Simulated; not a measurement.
**BH2− (singlet): correlated methods under varied settings at angle H2–B1–H3 = 91.4°**

Aim: run BH2− (singlet) at one geometry under a spread of methods and options, and see what each costs and gives.

Method: the settings change from run to run; program: unnamed code, Gaussian basis.

7 further runs of the same task are left out: 5 that didn't finish, 2 set aside as unsound or not needed.

**1. The geometry**

The geometry derives from a PBE0/def2-TZVPD stationary point (not a proven minimum). One angle is set to the value named; bond lengths are kept.

3 atoms, charge -1, spin multiplicity 1.

Atoms are counted from 1 here; the program's logs count them from 0.

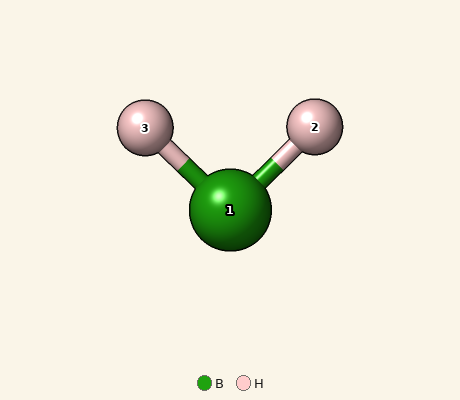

The structure; boron green, hydrogen pink; atoms are numbered from 1 in the order of the file.

**2. CCSD(T) on RHF/def2-mTZVP**

Contents of in.yaml:

```yaml
crystal:
  periodic: [false, false, false]
  atoms:
    - {symbol: B, position_ang: [0.000000, -0.136888, 0.000000]}
    - {symbol: H, position_ang: [0.000000, 0.734119, -0.892554]}
    - {symbol: H, position_ang: [0.000000, 0.734119, 0.892554]}
basis:
  gaussian: {orbitals: def2-mTZVP, point_charges: [{charge: 0.50, position_ang: [3.788, 0.477, 0.109]}]}
total_charge: -1
magnetization: {spin_polarized: false}
correlation: {method: ccsd_t, electrons: all, diis_vectors: 1}
output: {forces: true}
```

On the command line:

```
> dft run in.yaml --threads 1 --pin off --events-out ev --progress --plain --max-ram 2393MiB
```

Log, cut to the lines that bear on the results:

```text
Functional definition: HF
  name "HF"
  cite "Fock, Z. Phys. 61, 126 (1930) doi:10.1007/BF01340294"
  parent pbe
[...]
247 factors; integrals over basis functions are off by at most 9.6e-4 eV
[...]
mean field -701.25125238 eV, -25.7705081999 hartree, gradient 8.2e-7 eV, S^2 0.000000; 0 other end points of the search recorded, 0 dependent functions left out; unrestricted orbitals would lower it
reference -701.25125238 eV, -25.7705081999 hartree; 4, 4 occupied and 21, 21 virtual orbitals, 247 factors
second order -2.57069355 eV of doubles, -0.00000000 eV of singles
cycle   1  -2.97772406 eV  change   -4.1e-1 eV  update   6.0e-2
[...]
cycle  22  -3.20364141 eV  change   -1.0e-6 eV  update   1.9e-6
perturbative correction -0.08690345 eV, -0.0031936429 hartree
[...]
Total energy: -704.54179724 eV, -25.8914334931 hartree
Atom 0 at     0.000000    -0.136888     0.000000 Å, force     0.712458     0.634039     0.003336 eV/Å
Atom 1 at     0.000000     0.734119    -0.892554 Å, force    -0.152564    -0.257308    -0.528017 eV/Å
Atom 2 at     0.000000     0.734119     0.892554 Å, force    -0.145249    -0.241054     0.534888 eV/Å
Dipole moment:    -0.224144     0.642545    -0.005425 e Å
```

Run time: 0.36 s. Hardware: 1 thread of Arm Neoverse V1, shared host.

From the report: correlation -3.2905 eV; T1 0.013; largest double amplitude 0.11.

**3. MP2 on RHF/def2-TZVP**

Contents of in.yaml:

```yaml
crystal:
  periodic: [false, false, false]
  atoms:
    - {symbol: B, position_ang: [0.000000, -0.136888, 0.000000]}
    - {symbol: H, position_ang: [0.000000, 0.734119, -0.892554]}
    - {symbol: H, position_ang: [0.000000, 0.734119, 0.892554]}
basis:
  gaussian: {orbitals: def2-TZVP}
total_charge: -1
magnetization: {spin_polarized: false}
correlation: {method: mp2, electrons: valence}
```

Launched as before.

Log:

```text
Functional definition: HF
  name "HF"
  cite "Fock, Z. Phys. 61, 126 (1930) doi:10.1007/BF01340294"
  parent pbe
  exchange = exact_x
  correlation = 0
294 factors; integrals over basis functions are off by at most 8.5e-4 eV
mean field evaluation 1: about -698.8200 eV, gradient 1.1e1 eV
mean field evaluation 2: about -698.8192 eV, gradient 1.1e1 eV
mean field evaluation 4: about -699.6399 eV, gradient 1.3e0 eV
mean field evaluation 8: about -699.6635 eV, gradient 3.5e-4 eV
mean field -699.66348548 eV, -25.7121588424 hartree, gradient 7.4e-6 eV, S^2 0.000000; 0 other end points of the search recorded, 0 dependent functions left out; unrestricted orbitals would lower it
mean field evaluation 16: about -699.9045 eV, gradient 1.3e-1 eV
1 core orbitals not correlated: weight in the atoms' cores, before any rotation towards them, 1.000 or more for the frozen orbitals, at most 0.000 for the correlated occupied ones
reference -699.66348548 eV, -25.7121588424 hartree; 3, 3 occupied and 39, 39 virtual orbitals, 294 factors
second order -3.08380775 eV of doubles, -0.00000000 eV of singles
Total energy: -702.74729323 eV, -25.8254866870 hartree
```

It took 0.15 s on 1 thread of Arm Neoverse V1, shared host.

**4. CCSD(T)/def2-mTZVP**

Changes to in.yaml since step 3:

```diff
@@ -7,5 +7,6 @@
 basis:
-  gaussian: {orbitals: def2-TZVP}
+  gaussian: {orbitals: def2-mTZVP}
 total_charge: -1
-magnetization: {spin_polarized: false}
-correlation: {method: mp2, electrons: valence}
+magnetization: {spin_polarized: true, initial_magnetization: 0}
+hamiltonian: {xc: {name: r2SCAN}}
+correlation: {method: ccsd_t, electrons: valence}
```

Same command.

Log, cut to the lines that bear on the results:

```text
Functional definition: r2SCAN
  name "r2SCAN"
  cite "Furness, Kaplan, Ning, Perdew & Sun, J. Phys. Chem. Lett. 11, 8208 (2020) doi:10.1021/acs.jpclett.0c02405"
  cite "Furness, Kaplan, Ning, Perdew & Sun, J. Phys. Chem. Lett. 11, 9248 (2020) doi:10.1021/acs.jpclett.0c03077"
  parent r2scan
[...]
247 factors; integrals over basis functions are off by at most 9.6e-4 eV
[...]
mean field -705.03815369 eV, -25.9096742560 hartree, gradient 4.2e-6 eV, S^2 0.591298; 5 other end points of the search recorded, 0 dependent functions left out
1 core orbitals not correlated: weight in the atoms' cores, before any rotation towards them, 1.000 or more for the frozen orbitals, at most 0.000 for the correlated occupied ones
reference -699.63758859 eV, -25.7112071493 hartree; 3, 3 occupied and 21, 21 virtual orbitals, 247 factors
second order -2.01709543 eV of doubles, -0.05958982 eV of singles
cycle   1  -2.37028220 eV  change   -3.0e-1 eV  update   5.1e-2
[...]
cycle  16  -2.58818500 eV  change    1.5e-6 eV  update   3.0e-6
perturbative correction -0.07740949 eV, -0.0028447463 hartree
Total energy: -702.30318308 eV, -25.8091659401 hartree
```

Run time: 2.8 s. Hardware: 1 thread of Arm Neoverse V1, shared host.

From the report: ⟨S²⟩ of the determinant 0.591 (pure singlet: 0.00); correlation -2.6656 eV; T1 0.103; largest double amplitude 0.10. The determinant is far from a pure spin state, so its energy mixes those of several spin states (harmless only where they are near-degenerate, as at dissociation). The orbitals are Kohn-Sham ones, so correlation energy and T1 don't compare with those on Hartree-Fock orbitals.

**5. CCSDT on UHF/def2-SVPD**

Changes to in.yaml since step 4:

```diff
@@ -7,6 +7,6 @@
 basis:
-  gaussian: {orbitals: def2-mTZVP}
+  gaussian: {orbitals: def2-SVPD}
 total_charge: -1
 magnetization: {spin_polarized: true, initial_magnetization: 0}
-hamiltonian: {xc: {name: r2SCAN}}
-correlation: {method: ccsd_t, electrons: valence}
+correlation: {method: ccsdt, electrons: outside_noble_gas}
+scf: {lower_state_search: light}
```

Launched as before.

Log, cut to the lines that bear on the results:

```text
Functional definition: HF
  name "HF"
  cite "Fock, Z. Phys. 61, 126 (1930) doi:10.1007/BF01340294"
  parent pbe
[...]
611 factors; integrals over basis functions are off by at most 2.1e-7 eV
[...]
mean field -699.08183246 eV, -25.6907834880 hartree, gradient 1.2e-6 eV, S^2 0.600173; 6 other end points of the search recorded, 0 dependent functions left out
determinant -699.08183246 eV, -25.6907834880 hartree, with singles and doubles -702.29032009 eV, -25.8086932340 hartree
determinant -698.07370850 eV, -25.6537356161 hartree, with singles and doubles -701.49334096 eV, -25.7794047910 hartree
determinant -696.70145570 eV, -25.6033062558 hartree, with singles and doubles -699.66723985 eV, -25.7122968130 hartree
determinant -698.84583947 eV, -25.6821109058 hartree, with singles and doubles -702.37449547 eV, -25.8117866218 hartree
1 core orbitals not correlated: weight in the atoms' cores, before any rotation towards them, 1.000 or more for the frozen orbitals, at most 0.000 for the correlated occupied ones
reference -699.08183246 eV, -25.6907834880 hartree; 3, 3 occupied and 32, 32 virtual orbitals, 611 factors
second order -2.50788437 eV of doubles, -0.00000000 eV of singles
cycle   1  -2.95772278 eV  change   -4.5e-1 eV  update   6.1e-2
[...]
cycle  28  -3.38718898 eV  change    4.3e-7 eV  update   1.0e-7
Total energy: -702.46902143 eV, -25.8152603871 hartree
```

Run time: 5.5 s. Hardware: 1 thread of Arm Neoverse V1, shared host.

From the report: ⟨S²⟩ of the determinant 0.600 (pure singlet: 0.00); correlation -3.3872 eV; T1 0.150; largest double amplitude 0.17. The determinant is far from a pure spin state, so its energy mixes those of several spin states (harmless only where they are near-degenerate, as at dissociation).

**6. The runs in one table**

| level | correlated | functions | energy (eV) | time |
| --- | --- | --- | --- | --- |
| CCSD(T) on RHF/def2-mTZVP (beside a point charge) | all | 25 | -704.5418 | 0.36 s |
| MP2 on RHF/def2-TZVP | valence | 43 | -702.7473 | 0.15 s |
| CCSD(T)/def2-mTZVP (on r2SCAN orbitals) | valence | 25 | -702.3032 | 2.8 s |
| CCSDT on UHF/def2-SVPD | outside noble gas | 36 | -702.4690 | 5.5 s |

**7. Outcome**

| quantity | value |
| --- | --- |
| runs | 4 |
| quickest | MP2 on RHF/def2-TZVP, 0.15 s |
| slowest | CCSDT on UHF/def2-SVPD, 5.5 s |

Total energies in different bases, with other cores or another treatment of relativity can't be set against each other. CCSDT on UHF/def2-SVPD took 37 times as long as MP2 on RHF/def2-TZVP; the jobs differ in more than the method.
